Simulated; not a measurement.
## Run report: CaCo2As2, geometry relaxation (part 1 of 2)

- system: CaCo2As2 (I4/mmm, 5 atoms in the cell)
- method: DFT PBE, scalar-relativistic, plane waves, PAW, spin-polarised

The structure derives from a Materials Project entry. It belongs to a series of runs on one base structure; here: structure listed in a database for this formula (I4/mmm, No. 139). Figures and captions count atoms from 1; the log counts them from 0 in places.

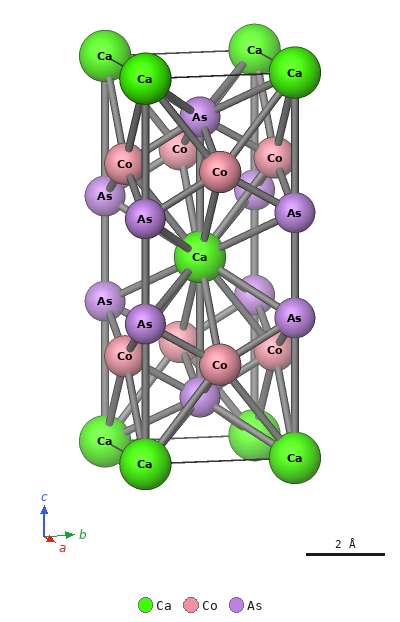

The starting structure (ball-and-stick view of the cell 2 times as large as that of the calculation, set on its symmetry axes, seen slightly off an axis). An atom can appear more than once, as a periodic image.

Input file
```yaml
crystal:
  lattice:
    - [-2.0043614094, 2.0043614094, 5.0470084001]
    - [2.0043614094, -2.0043614094, 5.0470084001]
    - [2.0043614094, 2.0043614094, -5.0470084001]
  atoms:
    - { symbol: Ca, position: [0.0, 0.0, 0.0] }
    - { symbol: Co, position: [0.75, 0.25, 0.5], spin: 0.71 }
    - { symbol: Co, position: [0.25, 0.75, 0.5], spin: 0.71 }
    - { symbol: As, position: [0.36348384, 0.36348384, 0.0] }
    - { symbol: As, position: [0.63651616, 0.63651616, 0.0] }
basis:
  ecutwfc: 420
kpoints:
  mp_grid: { grid: [14, 14, 14] }
hamiltonian:
  xc: pbe
scf:
  occupations: { method: gaussian, width: 0.1 }
output:
  forces: true
  stress: true
  eigenvalues: true
  populations: true
magnetization:
  spin_polarized: true
relax:
  adjacent_minimum: "off"
  f_tol: 0.01
  max_steps: 80
  cell: { stress_tol: 0.05 }
```

Command:
```bash
dft run input.yaml --threads 1 --pin off --max-ram 2560MiB --backend cpu --events-out ev --progress --plain --runs-dir out
```

Output
```
basis.fft_grid_basis auto: the FFT boxes are laid along the combinations [[1, 0, 1], [0, 1, 1], [0, 0, 1]] of the cell's own vectors, 4.009, 4.009 and 5.789 Å long. The dense box has 27×27×40 points. Along the cell's own vectors, as sized, it would have 40×40×40, 2.19 times as many. Of the 16 symmetry operations that the crystal satisfies within crystal.symmetry.tolerance (time reversal apart; of a slab, those that keep its plane) the dense box along the cell's own vectors carries 16, and the one as laid loses 12 of those. basis.fft_grid_basis: typed keeps the cell's own vectors: state it where this run's energies or levels are differenced outside the engine with another run's, or held beside a run that keeps those vectors.
Engine: dft, x86_64-unknown-linux-gnu
Pseudopotentials: kind: paw
Pseudopotential: Ca, paw, valence charge 10, recommended cutoff 420 eV (normal), Ca.paw
Pseudopotential: Co, paw, valence charge 17, recommended cutoff 420 eV (normal), Co.paw
Pseudopotential: As, paw, valence charge 15, recommended cutoff 420 eV (normal), As.paw
Functional definition: PBE
  parameter kappa = 0.804
  parameter beta = 0.06672455060314922
  exchange = pbe_x(kappa = kappa, mu = beta*pi^2/3)
  correlation = pbe_c(beta = beta)
Crystal: 5 atoms, lattice volume = 81.105 Å³
Basis set: ecut = 420 eV, 1605 PW (Γ), FFT grids on a1+a3, a2+a3, a3, exchange–correlation on 54×54×80 points (8 copies of the dense FFT grid, shifted against one another)
Bands: 46, of which v1, the nominal top of the filled ones, is band 37 counted from 1 (36 counted from 0)
Symmetry: 16 space group operations
Space group: I4/mmm (ITA 139), of the structure as read, at distance tolerance 4.3e-5 Å
Magnetic group: BNS 139.531 (UNI 1191), of the structure as read, at distance tolerance 4.3e-5 Å
k-points: 244 of 2744
Non-local potential: Ca, projectors of the file, l = 0: 3, l = 1: 2, l = 2: 2
Non-local potential: Co, projectors of the file, l = 0: 3, l = 1: 2, l = 2: 3, l = 3: 1
Non-local potential: As, projectors of the file, l = 0: 2, l = 1: 2, l = 2: 3, l = 3: 1
PAW form: soft (Blöchl's): semilocal exchange-correlation on the pseudo side does not see the compensation charge
PAW one-centre angular grid: Ca, 110 points (default); XC on 64 Gauss nodes
PAW one-centre angular grid: Co, 590 points (default); XC on 64 Gauss nodes
PAW one-centre angular grid: As, 590 points (default); XC on 64 Gauss nodes
Initial density: superposition of atomic densities (chi_scale 0.1, normalization cell, long waves kept (reshape's long-wave potential 0.00 eV rms))
Starting moments: Σ|m| = 1.42 μB on 2 of 5 sites
Initial wavefunctions: pseudopotential atomic-orbital guess
Functional: x = pbe(κ = 0.804, μ = 0.2195149727645171), c = pbe(β = 0.06672455060314922)
SCF iter   1: F=—  HF=-21784.146836 eV  |F-HF|=—  |Δ(HF+E_count)|=         —  Δρ=6.25e-2 (↑5.62e-2 ↓6.25e-2)  dr2=9.78e0  dr2_m=4.35e-2  M=1.251 μB ∫|m|=1.454 μB  β_m=0.30  ethr=3.10e-3  ⟨swp⟩=7.7  Hψ=92080  notcnv=0  defer=10
Mixer restart at iter 1: flushing history
preconditioner: auto → Kerker (q_TF=auto, 2.687 Å⁻¹)  [metal: Δε(μ)=0.002 eV  Ē_g=9.674 eV  σ=0.100 eV  W_gap=0.01  n_scr=32 (ndim 8)  ℏωp=24.7 eV  f_vac=0.000  D(μ)=5.16/eV (n_scr^D=52)]
spin=Collinear: Kerker preconditioning applied to the charge; magnetization (m = ρ↑ − ρ↓) channel mixes plain (no charge-response kernel on spin).
SCF iter   2: F=—  HF=-21781.292656 eV  |F-HF|=—  |Δ(HF+E_count)|=    2.85e0  Δρ=1.86e-2 (↑1.78e-2 ↓1.86e-2)  dr2=1.11e0  dr2_m=6.75e-2  M=1.370 μB ∫|m|=1.511 μB  β_m=0.31  ethr=3.10e-3  ⟨swp⟩=2.7  Hψ=35992  notcnv=0  defer=1388
SCF iter   3: F=—  HF=-21782.304855 eV  |F-HF|=—  |Δ(HF+E_count)|=    1.01e0  Δρ=1.66e-2 (↑1.66e-2 ↓1.43e-2)  dr2=7.14e-1  dr2_m=3.94e-2  M=1.392 μB ∫|m|=1.514 μB  β_m=0.65  ethr=1.49e-3  ⟨swp⟩=2.1  Hψ=28593  notcnv=0  defer=1468
SCF iter   4: F=—  HF=-21784.311859 eV  |F-HF|=—  |Δ(HF+E_count)|=    2.01e0  Δρ=1.78e-2 (↑1.78e-2 ↓1.70e-2)  dr2=1.10e0  dr2_m=1.85e-3  M=1.404 μB ∫|m|=1.512 μB  β_m=0.83  ethr=9.65e-4  ⟨swp⟩=3.0  Hψ=34096  notcnv=0  defer=1462
SCF iter   5: F=—  HF=-21784.387703 eV  |F-HF|=—  |Δ(HF+E_count)|=   7.58e-2  Δρ=1.04e-2 (↑1.04e-2 ↓9.43e-3)  dr2=1.74e-1  dr2_m=2.46e-4  M=1.352 μB ∫|m|=1.475 μB  β_m=0.80  ethr=9.65e-4  ⟨swp⟩=3.0  Hψ=38232  notcnv=0  defer=1380
SCF iter   6: F=—  HF=-21784.424749 eV  |F-HF|=—  |Δ(HF+E_count)|=         —  Δρ=3.24e-3 (↑3.24e-3 ↓2.98e-3)  dr2=2.12e-2  dr2_m=4.09e-5  M=1.359 μB ∫|m|=1.484 μB  β_m=0.80  ethr=2.35e-4  ⟨swp⟩=2.0  Hψ=42065  notcnv=0  defer=1366
Mixer restart at iter 6: flushing history
SCF iter   7: F=—  HF=-21784.426136 eV  |F-HF|=—  |Δ(HF+E_count)|=   1.39e-3  Δρ=2.26e-3 (↑2.26e-3 ↓1.84e-3)  dr2=1.36e-2  dr2_m=3.87e-5  M=1.364 μB ∫|m|=1.489 μB  β_m=0.69  ethr=2.87e-5  ⟨swp⟩=2.0  Hψ=43194  notcnv=0  defer=1366
SCF iter   8: F=—  HF=-21784.422592 eV  |F-HF|=—  |Δ(HF+E_count)|=   3.54e-3  Δρ=1.51e-3 (↑1.51e-3 ↓1.47e-3)  dr2=5.08e-3  dr2_m=1.84e-6  M=1.359 μB ∫|m|=1.487 μB  β_m=0.69  ethr=1.83e-5  ⟨swp⟩=2.0  Hψ=39386  notcnv=0  defer=1366
SCF iter   9: F=—  HF=-21784.422608 eV  |F-HF|=—  |Δ(HF+E_count)|=   1.54e-5  Δρ=5.16e-4 (↑5.16e-4 ↓5.05e-4)  dr2=9.59e-4  dr2_m=5.75e-7  M=1.359 μB ∫|m|=1.488 μB  β_m=0.59  ethr=6.86e-6  ⟨swp⟩=3.0  Hψ=37019  notcnv=0  defer=1366
SCF iter  10: F=—  HF=-21784.422310 eV  |F-HF|=—  |Δ(HF+E_count)|=   2.98e-4  Δρ=1.36e-4 (↑1.36e-4 ↓1.35e-4)  dr2=1.98e-4  dr2_m=1.57e-7  M=1.359 μB ∫|m|=1.489 μB  β_m=0.79  ethr=1.30e-6  ⟨swp⟩=2.0  Hψ=36103  notcnv=0  defer=1366
SCF iter  11: F=—  HF=-21784.422284 eV  |F-HF|=—  |Δ(HF+E_count)|=   2.63e-5  Δρ=1.34e-4 (↑1.31e-4 ↓1.34e-4)  dr2=6.37e-5  dr2_m=6.79e-9  M=1.359 μB ∫|m|=1.490 μB  β_m=0.78  ethr=2.68e-7  ⟨swp⟩=2.0  Hψ=28505  notcnv=0  defer=1366
SCF iter  12: F=—  HF=-21784.422267 eV  |F-HF|=—  |Δ(HF+E_count)|=   1.68e-5  Δρ=3.94e-5 (↑3.94e-5 ↓3.47e-5)  dr2=3.21e-6  dr2_m=5.38e-9  M=1.359 μB ∫|m|=1.490 μB  β_m=0.89  ethr=8.60e-8  ⟨swp⟩=2.0  Hψ=27097  notcnv=0  defer=1366
SCF iter  13: F=—  HF=-21784.422268 eV  |F-HF|=—  |Δ(HF+E_count)|=   6.92e-7  Δρ=2.20e-5 (↑2.20e-5 ↓1.98e-5)  dr2=1.22e-6  dr2_m=1.28e-9  M=1.359 μB ∫|m|=1.490 μB  β_m=0.95  ethr=4.33e-9  ⟨swp⟩=1.5  Hψ=23558  notcnv=0  defer=1366
SCF iter  14: F=—  HF=-21784.422267 eV  |F-HF|=—  |Δ(HF+E_count)|=   1.02e-7  Δρ=9.76e-6 (↑7.82e-6 ↓9.76e-6)  dr2=1.95e-7  dr2_m=7.88e-10  M=1.359 μB ∫|m|=1.490 μB  β_m=0.97  ethr=1.66e-9  ⟨swp⟩=2.0  Hψ=27628  notcnv=0  defer=1366
SCF iter  15: F=—  HF=-21784.422267 eV  |F-HF|=—  |Δ(HF+E_count)|=   2.69e-9  Δρ=4.33e-6 (↑3.62e-6 ↓4.33e-6)  dr2=4.07e-8  dr2_m=1.02e-10  M=1.359 μB ∫|m|=1.490 μB  β_m=0.99  ethr=2.63e-10  ⟨swp⟩=1.7  Hψ=23376  notcnv=0  defer=1366
SCF iter  16: F=-21784.422267 eV  HF=-21784.422267 eV  |F-HF|=2.55e-11  |Δ(HF+E_count)|=   2.09e-9  Δρ=1.71e-7 (↑1.48e-7 ↓1.71e-7)  dr2=1.04e-10  dr2_m=1.00e-12  M=1.359 μB ∫|m|=1.490 μB  ethr=5.50e-11  ⟨swp⟩=8.1  Hψ=86527  notcnv=0
SCF 1 converged in 16 iterations: F = -21784.422267 eV  dr2 = 1.04e-10
  greatest PAW one-centre occupation: 1.001 electrons in one spin orbital (limit 2), on the Co atom at site 2 (counted from 0), in its partial waves of l = 1
relax step   1: F+E_penalty+E_count = -21784.42226743 eV  Δ(F+E_penalty+E_count) = +0.000e0 eV  max|allowed force component| = 3.713e-1 eV/Å  Δτ_max = 0.0000 Å  P = +2.517 GPa  Ω = 81.105 Å³  (16 SCF iters, dr2 threshold 1.00e-7 eV, accepted)
Crystal: 5 atoms, lattice volume = 82.270 Å³
Basis set: ecut = 420 eV, 1621 PW (Γ), FFT grids on a1+a3, a2+a3, a3, exchange–correlation on 54×54×80 points (8 copies of the dense FFT grid, shifted against one another)
Initial density: handed on by an earlier stage of this run
Starting moments: Σ|m| = 1.42 μB on 2 of 5 sites; this step starts from the density that it was given
Initial wavefunctions: those handed on with the density
iter 1 solved again at ethr=7.68e-6 eV; its pass at ethr=3.10e-3 eV (dr2=5.68e-3 eV) is discarded
SCF iter   1: F=—  HF=-21784.439367 eV  |F-HF|=—  |Δ(HF+E_count)|=         —  Δρ=2.07e-3 (↑1.14e-3 ↓2.07e-3)  dr2=5.99e-3  dr2_m=2.50e-4  M=1.346 μB ∫|m|=1.485 μB  β_m=0.65  ethr=7.68e-6  ⟨swp⟩=1.3  Hψ=92585  notcnv=0
preconditioner: auto → Kerker (q_TF=auto, 2.163 Å⁻¹)  [metal: Δε(μ)=0.001 eV  Ē_g=9.978 eV  σ=0.100 eV  W_gap=0.00  n_scr=10 (ndim 8)  ℏωp=24.6 eV  f_vac=0.000  D(μ)=2.71/eV (n_scr^D=22)]
spin=Collinear: Kerker preconditioning applied to the charge; magnetization (m = ρ↑ − ρ↓) channel mixes plain (no charge-response kernel on spin).
SCF iter   2: F=—  HF=-21784.436580 eV  |F-HF|=—  |Δ(HF+E_count)|=   2.79e-3  Δρ=1.98e-3 (↑1.98e-3 ↓1.07e-3)  dr2=3.57e-3  dr2_m=2.01e-4  M=1.339 μB ∫|m|=1.479 μB  β_m=0.35  ethr=7.68e-6  ⟨swp⟩=2.0  Hψ=42270  notcnv=0
SCF iter   3: F=—  HF=-21784.437157 eV  |F-HF|=—  |Δ(HF+E_count)|=   5.77e-4  Δρ=5.31e-4 (↑5.31e-4 ↓4.03e-4)  dr2=3.14e-4  dr2_m=9.04e-5  M=1.343 μB ∫|m|=1.482 μB  β_m=0.64  ethr=4.82e-6  ⟨swp⟩=2.0  Hψ=28048  notcnv=0
SCF iter   4: F=—  HF=-21784.438157 eV  |F-HF|=—  |Δ(HF+E_count)|=   1.00e-3  Δρ=3.34e-4 (↑3.34e-4 ↓3.18e-4)  dr2=3.94e-4  dr2_m=5.59e-7  M=1.343 μB ∫|m|=1.482 μB  β_m=0.82  ethr=4.25e-7  ⟨swp⟩=2.0  Hψ=40533  notcnv=0
SCF iter   5: F=—  HF=-21784.438580 eV  |F-HF|=—  |Δ(HF+E_count)|=   4.23e-4  Δρ=9.55e-5 (↑5.01e-5 ↓9.55e-5)  dr2=4.69e-5  dr2_m=7.85e-7  M=1.345 μB ∫|m|=1.485 μB  β_m=0.91  ethr=4.25e-7  ⟨swp⟩=2.0  Hψ=29593  notcnv=0
SCF iter   6: F=—  HF=-21784.438607 eV  |F-HF|=—  |Δ(HF+E_count)|=   2.68e-5  Δρ=5.07e-5 (↑5.07e-5 ↓2.92e-5)  dr2=4.79e-6  dr2_m=4.57e-7  M=1.346 μB ∫|m|=1.486 μB  β_m=0.76  ethr=6.34e-8  ⟨swp⟩=2.0  Hψ=36177  notcnv=0
SCF iter   7: F=—  HF=-21784.438603 eV  |F-HF|=—  |Δ(HF+E_count)|=   4.16e-6  Δρ=2.01e-5 (↑2.01e-5 ↓8.08e-6)  dr2=5.42e-7  dr2_m=4.75e-8  M=1.346 μB ∫|m|=1.486 μB  β_m=0.82  ethr=6.47e-9  ⟨swp⟩=2.0  Hψ=36188  notcnv=0
SCF iter   8: F=—  HF=-21784.438603 eV  |F-HF|=—  |Δ(HF+E_count)|=   6.20e-8  Δρ=8.08e-6 (↑7.82e-6 ↓8.08e-6)  dr2=1.13e-7  dr2_m=1.90e-10  M=1.346 μB ∫|m|=1.486 μB  β_m=0.91  ethr=7.33e-10  ⟨swp⟩=2.0  Hψ=40539  notcnv=0
SCF iter   9: F=-21784.438602 eV  HF=-21784.438603 eV  |F-HF|=2.96e-7  |Δ(HF+E_count)|=   3.22e-8  Δρ=1.13e-5 (↑9.12e-6 ↓1.13e-5)  dr2=3.33e-7  dr2_m=9.64e-10  M=1.346 μB ∫|m|=1.486 μB  ethr=1.52e-10  ⟨swp⟩=1.7  Hψ=65969  notcnv=0
the search or the solves at the SCF's close seem to have found levels that the self-consistency loop had missed (the run counts 1). By its estimate they hold under 1e-12 electrons; where the run keeps them, the occupations were computed again with them
SCF 2 converged in 9 iterations: F = -21784.438602 eV  dr2 = 3.33e-7
relax step   2: F+E_penalty+E_count = -21784.43860226 eV  Δ(F+E_penalty+E_count) = -1.633e-2 eV  max|allowed force component| = 1.392e-1 eV/Å  Δτ_max = 0.0077 Å  P = +0.733 GPa  Ω = 82.270 Å³  energy of the carried Pulay correction = -4.064e-4 eV  (9 SCF iters, dr2 threshold 5.00e-7 eV, accepted)
Crystal: 5 atoms, lattice volume = 82.618 Å³
iter 1 solved again at ethr=9.40e-7 eV; its pass at ethr=3.10e-3 eV (dr2=6.95e-4 eV) is discarded
SCF iter   1: F=—  HF=-21784.440519 eV  |F-HF|=—  |Δ(HF+E_count)|=         —  Δρ=1.01e-3 (↑3.47e-4 ↓1.01e-3)  dr2=8.78e-4  dr2_m=1.18e-4  M=1.336 μB ∫|m|=1.480 μB  β_m=0.65  ethr=9.40e-7  ⟨swp⟩=2.0  Hψ=92298  notcnv=0
preconditioner: auto → Kerker (q_TF=auto, 2.162 Å⁻¹)  [metal: Δε(μ)=0.004 eV  Ē_g=9.945 eV  σ=0.100 eV  W_gap=0.02  n_scr=10 (ndim 8)  ℏωp=24.5 eV  f_vac=0.000  D(μ)=2.79/eV (n_scr^D=24)]
spin=Collinear: Kerker preconditioning applied to the charge; magnetization (m = ρ↑ − ρ↓) channel mixes plain (no charge-response kernel on spin).
SCF iter   2: F=—  HF=-21784.440085 eV  |F-HF|=—  |Δ(HF+E_count)|=   4.34e-4  Δρ=8.93e-4 (↑8.93e-4 ↓3.87e-4)  dr2=6.11e-4  dr2_m=6.49e-5  M=1.332 μB ∫|m|=1.477 μB  β_m=0.37  ethr=9.40e-7  ⟨swp⟩=2.0  Hψ=40634  notcnv=0
SCF iter   3: F=—  HF=-21784.440207 eV  |F-HF|=—  |Δ(HF+E_count)|=   1.22e-4  Δρ=2.88e-4 (↑2.88e-4 ↓2.15e-4)  dr2=3.79e-5  dr2_m=3.38e-5  M=1.334 μB ∫|m|=1.479 μB  β_m=0.64  ethr=8.26e-7  ⟨swp⟩=2.0  Hψ=29331  notcnv=0
SCF iter   4: F=—  HF=-21784.440410 eV  |F-HF|=—  |Δ(HF+E_count)|=   2.03e-4  Δρ=1.50e-4 (↑1.50e-4 ↓1.27e-4)  dr2=7.96e-5  dr2_m=2.19e-7  M=1.334 μB ∫|m|=1.479 μB  β_m=0.82  ethr=5.12e-8  ⟨swp⟩=2.0  Hψ=40546  notcnv=0
SCF iter   5: F=—  HF=-21784.440479 eV  |F-HF|=—  |Δ(HF+E_count)|=   6.90e-5  Δρ=3.39e-5 (↑2.18e-5 ↓3.39e-5)  dr2=7.92e-6  dr2_m=7.41e-8  M=1.335 μB ∫|m|=1.480 μB  β_m=0.91  ethr=5.12e-8  ⟨swp⟩=2.0  Hψ=29864  notcnv=0
SCF iter   6: F=—  HF=-21784.440481 eV  |F-HF|=—  |Δ(HF+E_count)|=   2.38e-6  Δρ=2.56e-5 (↑2.56e-5 ↓1.35e-5)  dr2=5.89e-7  dr2_m=3.62e-8  M=1.335 μB ∫|m|=1.480 μB  β_m=0.92  ethr=1.07e-8  ⟨swp⟩=2.0  Hψ=29448  notcnv=0
SCF iter   7: F=-21784.440481 eV  HF=-21784.440481 eV  |F-HF|=2.31e-7  |Δ(HF+E_count)|=   1.02e-7  Δρ=8.85e-6 (↑7.42e-6 ↓8.85e-6)  dr2=2.22e-7  dr2_m=4.49e-10  M=1.335 μB ∫|m|=1.480 μB  ethr=6.76e-10  ⟨swp⟩=2.0  Hψ=77214  notcnv=0
SCF 3 converged in 7 iterations: F = -21784.440481 eV  dr2 = 2.22e-7
relax step   3: F+E_penalty+E_count = -21784.44048093 eV  Δ(F+E_penalty+E_count) = -1.879e-3 eV  max|allowed force component| = 8.889e-4 eV/Å  Δτ_max = 0.0078 Å  P = +0.051 GPa  Ω = 82.618 Å³  energy of the carried Pulay correction = -5.267e-4 eV  (7 SCF iters, dr2 threshold 5.00e-7 eV, accepted)
Crystal: 5 atoms, lattice volume = 82.672 Å³
iter 1 solved again at ethr=8.32e-9 eV; its pass at ethr=3.10e-3 eV (dr2=6.16e-6 eV) is discarded
SCF iter   1: F=—  HF=-21784.440474 eV  |F-HF|=—  |Δ(HF+E_count)|=         —  Δρ=1.14e-4 (↑1.14e-4 ↓3.41e-5)  dr2=8.21e-6  dr2_m=3.11e-6  M=1.337 μB ∫|m|=1.482 μB  β_m=0.65  ethr=8.32e-9  ⟨swp⟩=2.0  Hψ=89393  notcnv=0
preconditioner: auto → Kerker (q_TF=auto, 2.162 Å⁻¹)  [metal: Δε(μ)=0.003 eV  Ē_g=9.940 eV  σ=0.100 eV  W_gap=0.02  n_scr=10 (ndim 8)  ℏωp=24.5 eV  f_vac=0.000  D(μ)=2.80/eV (n_scr^D=24)]
spin=Collinear: Kerker preconditioning applied to the charge; magnetization (m = ρ↑ − ρ↓) channel mixes plain (no charge-response kernel on spin).
SCF iter   2: F=—  HF=-21784.440471 eV  |F-HF|=—  |Δ(HF+E_count)|=   2.98e-6  Δρ=6.68e-5 (↑3.17e-5 ↓6.68e-5)  dr2=3.55e-6  dr2_m=3.04e-7  M=1.337 μB ∫|m|=1.482 μB  β_m=0.43  ethr=8.32e-9  ⟨swp⟩=2.0  Hψ=40592  notcnv=0
SCF iter   3: F=—  HF=-21784.440471 eV  |F-HF|=—  |Δ(HF+E_count)|=   4.64e-7  Δρ=2.63e-5 (↑2.63e-5 ↓2.46e-5)  dr2=3.36e-7  dr2_m=4.30e-7  M=1.337 μB ∫|m|=1.482 μB  β_m=0.57  ethr=4.80e-9  ⟨swp⟩=2.0  Hψ=40546  notcnv=0
SCF iter   4: F=—  HF=-21784.440472 eV  |F-HF|=—  |Δ(HF+E_count)|=   3.48e-7  Δρ=1.73e-5 (↑3.24e-6 ↓1.73e-5)  dr2=2.65e-7  dr2_m=4.26e-8  M=1.337 μB ∫|m|=1.482 μB  β_m=0.79  ethr=4.54e-10  ⟨swp⟩=2.0  Hψ=29028  notcnv=0
SCF iter   5: F=—  HF=-21784.440472 eV  |F-HF|=—  |Δ(HF+E_count)|=   3.69e-7  Δρ=4.56e-6 (↑1.83e-6 ↓4.56e-6)  dr2=3.69e-8  dr2_m=5.72e-9  M=1.337 μB ∫|m|=1.482 μB  β_m=0.89  ethr=3.59e-10  ⟨swp⟩=2.0  Hψ=34623  notcnv=0
SCF iter   6: F=—  HF=-21784.440472 eV  |F-HF|=—  |Δ(HF+E_count)|=   1.39e-8  Δρ=1.83e-6 (↑1.83e-6 ↓8.45e-7)  dr2=4.43e-9  dr2_m=5.13e-10  M=1.337 μB ∫|m|=1.482 μB  β_m=0.79  ethr=4.98e-11  ⟨swp⟩=2.0  Hψ=36233  notcnv=0
SCF iter   7: F=-21784.440472 eV  HF=-21784.440472 eV  |F-HF|=6.15e-10  |Δ(HF+E_count)|=   4.81e-9  Δρ=4.96e-7 (↑3.20e-7 ↓4.96e-7)  dr2=6.46e-10  dr2_m=6.31e-11  M=1.337 μB ∫|m|=1.482 μB  ethr=5.99e-12  ⟨swp⟩=2.0  Hψ=70131  notcnv=0
SCF 4 converged in 7 iterations: F = -21784.440472 eV  dr2 = 6.46e-10
relax step   4: F+E_penalty+E_count = -21784.44047202 eV  Δ(F+E_penalty+E_count) = +8.907e-6 eV  max|allowed force component| = 8.724e-4 eV/Å  Δτ_max = 0.0006 Å  P = -0.002 GPa  Ω = 82.672 Å³  energy of the carried Pulay correction = -5.454e-4 eV  (7 SCF iters, dr2 threshold 9.08e-9 eV, accepted)
Initial wavefunctions: pseudopotential atomic-orbital guess (no wavefunctions were taken with the density)
iter 1 solved again at ethr=1.11e-6 eV; its pass at ethr=3.10e-3 eV (dr2=8.24e-4 eV) is discarded
```

Cost: the PBE cell relaxation behind this (5 atoms in its input) needed 9.3 min of wall time on one thread of virtual AMD Turin (Zen 5), with a peak memory of 1.3 GiB. The host was shared, so the time is rough. The program was a development build.
